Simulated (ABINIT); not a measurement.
# Electron bands of RuP₂

RuP₂ (space group Pnnm, No. 58), with a = 5.117 Å, b = 5.891 Å and c = 2.871 Å. These bands were calculated in ABINIT with the LDA functional (a plane-wave cutoff of 1088 eV). Dots are the computed points. Zero is the top of the valence band.

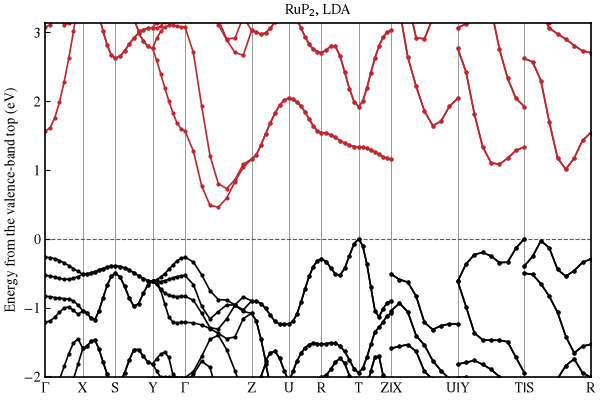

## Questions

1. Where on the path does the valence band peak?
2. Where does the lowest empty state lie?
3. Is the gap on this path direct, and how large is it?

## Answers

1. At T.
2. Between Z and Γ (about 50 % of the way from Z).
3. Indirect, 0.46 eV; the smallest vertical gap is 1.24 eV.

Gaps from LDA tend to fall short of measured ones, often by a third or more. Spin–orbit coupling isn't included.

Wall times in the study that this comes from, which may hold more runs than are used here (ABINIT, LDA, P2Ru, 6 atoms, cutoff 40 Ha), all on 4 MPI ranks of Arm Neoverse V1, shared host:

| run | k-mesh | wall time |
| --- | --- | --- |
| SCF | 4×4×8 | 2 min |
| bands | – | 2.2 min |

Each time is that of one step. Some steps read the files of earlier runs, which need not all be listed here.
